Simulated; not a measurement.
# Simulated emission lines of Bi₂Se₃ monolayer stretched by 1 %

Bi₂Se₃ monolayer stretched by 1 %; a = 4.184 Å in the plane. Computed with PBEsol (a plane-wave cutoff of 420 eV and 6 × 6 × 1 k-points). Each emission line was made from the density of states around the emitting atom, broadened by 0.5 eV (Gaussian, full width) and by the core hole's lifetime, without transition matrix elements; energies count from the valence-band top, not from the core level.

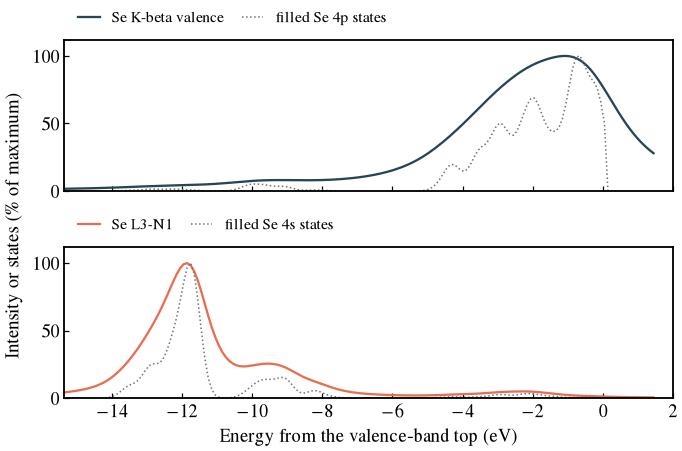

Maxima of at least 15 % of a line's height: Se K-beta valence at −1.1 eV; Se L3-N1 at −11.9 eV (100 %) and −9.6 eV (25 %). Each line shows only some of the states around its own atom: Se K-beta valence the p states of Se; Se L3-N1 the s states of Se.

Spin–orbit coupling is left out. It splits the 6p states of Bi by over 1 eV, so the real states there look different.

Cost of the run (SCF, states at listed k-points and DOS, PBEsol, Bi2Se3, 5 atoms, k-mesh 6×6×1, cutoff 420 eV): 9.1 s of wall time on 4 threads of Arm Neoverse V2, shared host.
